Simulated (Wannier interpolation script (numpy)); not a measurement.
# Spin Hall conductivity of SrCd

SrCd (space group Pm3̄m, No. 221), with a = 4.003 Å. The sum runs over 80 × 80 × 80 k-points of a Wannier model, built from a PBE run with spin–orbit coupling in Quantum ESPRESSO on 4 × 4 × 4 points, with Fermi occupations at 100 K. Here σ^z_xy means spin along z carried along x by a field along y, in units of (ħ/e) S/cm; papers that use ħ/2e print twice the number. In this cubic crystal one number holds for every such set of perpendicular axes, up to the sign.

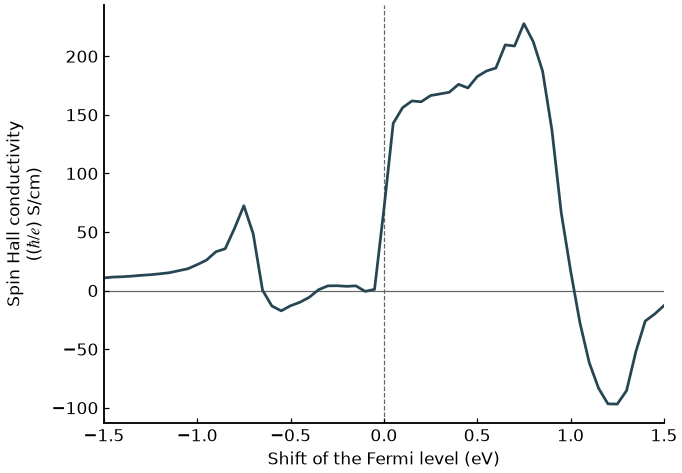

At the Fermi level the spin Hall conductivity is 69 (ħ/e) S/cm. It is sensitive to the filling: within 0.1 eV to either side it ranges from −1 to 156 (ħ/e) S/cm. The curve lies farthest from zero at +0.75 eV, with 228 (ħ/e) S/cm. The unnamed code, with its own potentials, gives 72 (ħ/e) S/cm for the same cell. Small kinks in the curve can come from the finite mesh. Moving along the axis means filling or emptying the same bands, so it only hints at what an alloy would do. Only the intrinsic part is computed, which comes from the bands of the perfect crystal; scattering at impurities adds to it in experiment.

Wall times in the study that this comes from, which may hold more runs than are used here (PBE, spin-orbit, SrCd, 2 atoms, cutoff 1415 eV), on shared hosts:

| program | run | k-mesh | hardware | wall time |
| --- | --- | --- | --- | --- |
| Quantum ESPRESSO's pw.x | SCF | 5×5×5 | 2 MPI ranks of Arm Neoverse V2 | 68 s |
| Quantum ESPRESSO's pw.x | states at fixed density | 4×4×4 | 2 MPI ranks of Arm Neoverse V2 | 14 min |
| Wannier interpolation script | sums over meshes up to 80×80×80 | 4×4×4 | 2 threads of Arm Neoverse V2 | 49 s |

Each time is that of one step. Some steps read the files of earlier runs, which need not all be listed here.
